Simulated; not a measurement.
Consider EuCd2As2, space group P-3m1.

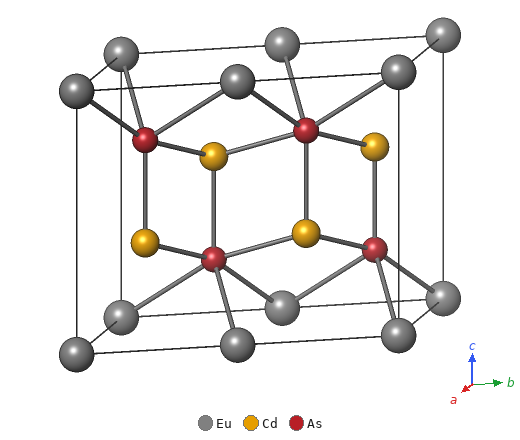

The structure (europium grey, cadmium orange, arsenic red). Bonds to atoms that aren't drawn are left out. Some periodic images of atoms are drawn too.

The structure is trigonal, space group P-3m1 (No. 164). Conventional cell: a = 4.470 Å, b = 4.470 Å, c = 7.278 Å, α = 90.00°, β = 90.00°, γ = 120.00°. Nearest to Eu lie 6 As at 3.13 Å. Nearest to Cd lie 4 As at 2.73 to 2.84 Å. Nearest to As lie 4 Cd at 2.73 to 2.84 Å and 3 Eu at 3.13 Å. Farther neighbours are not listed.

```xyz
10
Lattice="4.4704 0.0000 0.0000 -4.4704 7.7429 0.0000 0.0000 0.0000 7.2776" Properties=species:S:1:pos:R:3 pbc="T T T"
Eu    0.0000    0.0000    0.0000
Eu   -2.2352    3.8715    0.0000
Cd    2.2352    1.2905    2.6581
Cd    0.0000    5.1619    2.6581
Cd    0.0000    2.5810    4.6195
Cd   -2.2352    6.4524    4.6195
As    2.2352    1.2905    5.4999
As    0.0000    5.1619    5.4999
As    0.0000    2.5810    1.7776
As   -2.2352    6.4524    1.7776
```

Method: PBE with U = 6 eV on Eu f; plane-wave spin-polarised DFT, collinear, default PAW files, self-consistent single point. Settings: cutoff 420 eV, 12×6×6 k-mesh, Fermi-Dirac occupations, smearing width 0.15 eV, search for lower states off, initial order antiferro q=(0,1/2,0) +-, supercell matrix ([1, 0, 0], [0, 2, 0], [0, 0, 1]), start orbitals atoms, starting moments 7 -7 0 0 0 0 0 0 0 0 μB. Functional: PBE with U = 6 eV on Eu f. The cell is a computed entry of a database, at its computed volume; whether it is the phase that this substance takes at low temperature was not checked, so the results belong to this structure alone. The program's own search for lower states was off in the run that this rests on. The 4f shell is half filled, so it carries no orbital moment to first order.

Q: What does the calculation give for the site moment?

By Hund's rule a half-filled 4f shell holds seven parallel spins, so Eu carries about 7 μB. Opposed moments of equal size cancel, so the cell has no net moment. Symmetry leaves 3 kinds of site among the 10 atoms, and equivalent atoms carry values of equal size. Of the site moment by atom, the largest in size is 6.90 μB, on Eu1.

Site moment by atom:

| atom | site moment (μB) |
| --- | --- |
| Eu1 | 6.90 |
| Eu2 | -6.90 |
| Cd3 | 0.00 |
| Cd4 | 0.00 |
| Cd5 | 0.00 |
| Cd6 | 0.00 |
| As7 | 0.00 |
| As8 | 0.00 |
| As9 | 0.00 |
| As10 | 0.00 |

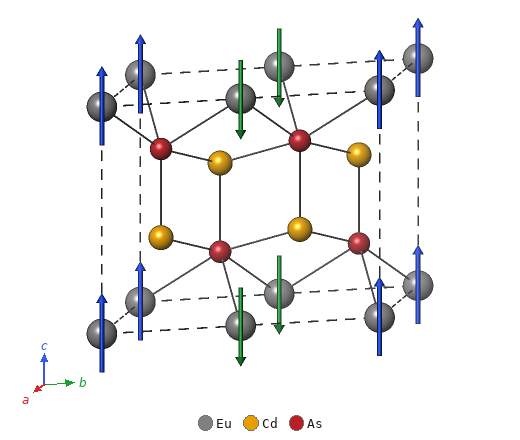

Site moment as arrows, the longest 6.90 μB. Up and down stand for the sign. Arrows give size and sign along the axis of quantisation, drawn up and down the page. The two directions have two colours.

Run time: 6 min on 4 threads of Arm Neoverse N1, shared host (SCF, PBE+U, spin-polarised, EuCd2As2, 10 atoms, k-mesh 12×6×6, cutoff 420 eV).

[Logs and program files are shortened in this print: banners, set-up blocks, solver, clock and traceback lines can be left out without a mark of their own.]

[Logs are printed without paths, hosts, clocks, repeated set-up lines and the standing remarks that a program may print on its own settings, such as how far it seeks lower states.]

[Hosts, paths, dates, database ids (printed as entryN), source tags and the programs' standing remarks are cut or masked in the printed files.]

[Where a cell is said to come from a database of computed structures, the database is the Materials Project.]
